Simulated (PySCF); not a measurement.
# TPSSh/pc-1 run of CuF (fluorocopper)

Aim: the vertical ionisation energy of CuF (fluorocopper) at TPSSh/pc-1, from 2 runs. The job is set up through a Python script.

Program for the calculation: PySCF 2.14.0.

**Experimental background.**

NIST CCCBDB quotes, for the gas: dipole moment 5.77 D.

How close the calculation comes is told below.

### 1 Starting point

CuF has 2 atoms, charge 0, and is taken as a singlet. As SMILES, `[F][Cu]`. Geometry: relaxed at PBE0-D4/def2-TZVP.

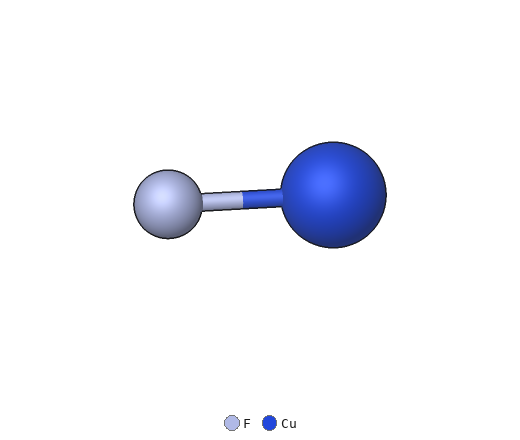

The structure, seen from a chosen angle (fluorine light blue, copper blue).

### 2 The energy at TPSSh/pc-1

Contents of mol.xyz:

```xyz
2
CuF
F      0.751010    -0.268940     0.377080
Cu    -0.751010     0.268940    -0.377080
```

Contents of input.py:

```python
from pyscf import gto, dft

system = gto.Mole()
system.atom = 'mol.xyz'
system.verbose = 4
system.charge = 0
system.max_memory = 1860
system.basis = 'pc-1'
system.build()

mf = dft.RKS(system)
mf.xc = 'tpssh'
mf.grids.level = 4
mf.conv_tol = 1e-10
mf.kernel()
if not mf.converged:
    mf = mf.newton().run(mf.mo_coeff, mf.mo_occ)

energy = mf.e_tot
print('Final energy', energy)
```

Run with:

```
OMP_NUM_THREADS=1 python input.py
```

Output:

```text
PySCF version 2.14.0

[INPUT] num. atoms = 2
[INPUT] num. electrons = 38
[INPUT] charge = 0
[INPUT] spin (= nelec alpha-beta = 2S) = 0
[INPUT] symmetry False subgroup None
[INPUT] Mole.unit = angstrom
[INPUT] Symbol           X                Y                Z      unit          X                Y                Z       unit  Magmom
[INPUT]  1 F      0.751010000000  -0.268940000000   0.377080000000 AA    1.419203216810  -0.508222943941   0.712577927051 Bohr   0.0
[INPUT]  2 Cu    -0.751010000000   0.268940000000  -0.377080000000 AA   -1.419203216810   0.508222943941  -0.712577927051 Bohr   0.0

nuclear repulsion = 78.265944972092
number of shells = 7
number of NR pGTOs = 100
number of NR cGTOs = 45
basis = pc-1
ecp = {}

******** <class 'pyscf.dft.rks.RKS'> ********
method = RKS
initial guess = minao
damping factor = 0
level_shift factor = 0
DIIS = <class 'pyscf.scf.diis.CDIIS'>
diis_start_cycle = 1
diis_space = 8
diis_damp = 0
SCF conv_tol = 1e-10
SCF conv_tol_grad = None
SCF max_cycles = 50
direct_scf = True
direct_scf_tol = 1e-13
XC library pyscf.dft.libxc version 7.0.0
    S. Lehtola, C. Steigemann, M. J.T. Oliveira, and M. A.L. Marques.,  SoftwareX 7, 1–5 (2018)
XC functionals = tpssh
radial grids:
    Treutler-Ahlrichs [JCP 102, 346 (1995); DOI:10.1063/1.469408] (M4) radial grids

becke partition: Becke, JCP 88, 2547 (1988); DOI:10.1063/1.454033
pruning grids: <function nwchem_prune>
grids dens level: 4
symmetrized grids: False
atomic radii adjust function: <function treutler_atomic_radii_adjust>
small_rho_cutoff = 0
Set gradient conv threshold to 1e-05
Initial guess from minao.
tot grids = 59216
init E= -1739.78923920362
  HOMO = -0.0125035610879933  LUMO = 0.00842981675376375  gap/eV = 0.56963
cycle= 1 E= -1738.27659708451  delta_E= 1.51  |g|= 3.48  |ddm|= 2.43

WARN: HOMO -0.255962704048986 == LUMO -0.255962111791064

cycle= 2 E= -1731.30483759956  delta_E= 6.97  |g|= 5.15  |ddm|= 5.64
  HOMO = -0.470340947084872  LUMO = -0.180381552274311  gap/eV = 7.89020
cycle= 3 E= -1739.12741381489  delta_E= -7.82  |g|= 2.48  |ddm|= 4.63
  HOMO = -0.189557542217941  LUMO = -0.101214642010061  gap/eV = 2.40393
cycle= 4 E= -1740.22908487264  delta_E= -1.1  |g|= 0.372  |ddm|= 1.58
  HOMO = -0.21275771181718  LUMO = -0.114758552864132  gap/eV = 2.66669
cycle= 5 E= -1740.25743090004  delta_E= -0.0283  |g|= 0.169  |ddm|= 0.465
  HOMO = -0.221697007124511  LUMO = -0.110988066678402  gap/eV = 3.01254
cycle= 6 E= -1740.26263736532  delta_E= -0.00521  |g|= 0.0194  |ddm|= 0.143
  HOMO = -0.222623331708293  LUMO = -0.111447947022773  gap/eV = 3.02524
cycle= 7 E= -1740.26269358811  delta_E= -5.62e-05  |g|= 0.00701  |ddm|= 0.016
  HOMO = -0.222308883273851  LUMO = -0.111480043662965  gap/eV = 3.01581
cycle= 8 E= -1740.26270311578  delta_E= -9.53e-06  |g|= 0.00149  |ddm|= 0.00497
  HOMO = -0.222196210569055  LUMO = -0.111471756912498  gap/eV = 3.01297
cycle= 9 E= -1740.26270338611  delta_E= -2.7e-07  |g|= 0.0006  |ddm|= 0.000564
  HOMO = -0.22211792055428  LUMO = -0.111435030550311  gap/eV = 3.01183
cycle= 10 E= -1740.26270344031  delta_E= -5.42e-08  |g|= 2.46e-05  |ddm|= 0.000395
  HOMO = -0.222114491736876  LUMO = -0.111432626014074  gap/eV = 3.01181
cycle= 11 E= -1740.26270344038  delta_E= -7.25e-11  |g|= 1.37e-05  |ddm|= 2.01e-05
  HOMO = -0.222116650847323  LUMO = -0.111433707217098  gap/eV = 3.01184
cycle= 12 E= -1740.26270344041  delta_E= -2.46e-11  |g|= 8.21e-07  |ddm|= 9.92e-06
  HOMO = -0.222116362052766  LUMO = -0.11143358374847  gap/eV = 3.01183
Extra cycle  E= -1740.26270344041  delta_E= -3.87e-12  |g|= 2.32e-06  |ddm|= 2.29e-06
converged SCF energy = -1740.26270344041
Final energy -1740.262703440411
```

Run time: 4.2 s. Hardware: 1 thread of Arm Neoverse V2, shared host; peak memory 0.24 GiB.

### 3 The doublet cation, same level

Contents of geometry.xyz:

```xyz
2

F      0.751010    -0.268940     0.377080
Cu    -0.751010     0.268940    -0.377080
```

Contents of job.py:

```python
from pyscf import gto, dft

mol = gto.M(
    atom='geometry.xyz',
    spin=1,
    charge=1,
    max_memory=1860,
    verbose=3,
    basis='pc-1',
)

mf = dft.UKS(mol)
mf.xc = 'tpssh'
mf.conv_tol = 1e-10
mf.grids.level = 4
mf.kernel()
if not mf.converged:
    mf = mf.newton().run(mf.mo_coeff, mf.mo_occ)

etot = mf.e_tot
print('Final energy', etot)
```

Run with:

```
OMP_NUM_THREADS=1 python job.py
```

Output:

```text
WARN: HOMO -0.0125035610879923 >= LUMO -0.0125035610879918

converged SCF energy = -1739.89370109701  <S^2> = 0.75249587  2S+1 = 2.0024943
Final energy -1739.8937010970103
```

Run time: 13 s. Hardware: 1 thread of Arm Neoverse V2, shared host; peak memory 0.25 GiB.

### 4 What came out

At TPSSh/pc-1:

| quantity | value |
| --- | --- |
| singlet CuF: total energy | -1740.26270 Eh |
| singlet CuF: dipole moment | 4.90 D |
| singlet CuF: HOMO energy | -6.04 eV |
| singlet CuF: LUMO energy | -3.03 eV |
| singlet CuF: HOMO–LUMO gap | 3.01 eV |
| doublet cation: total energy | -1739.89370 Eh |
| doublet cation: HOMO energy (highest over α and β) | -16.06 eV |
| doublet cation: LUMO energy (lowest over α and β) | -14.28 eV |
| doublet cation: ⟨S²⟩ | 0.752 |
| vertical ionisation energy (to the doublet cation) | 10.041 eV |

What this shows: The vertical ionisation energy comes to 10.04 eV (969 kJ/mol). −ε(HOMO) before ionisation, 6.04 eV, is 4.00 eV below this ionisation energy. At TPSSh/pc-1: The measured dipole moment is 5.77 D (NIST CCCBDB); the computed value is 0.87 D (15 %) too low.
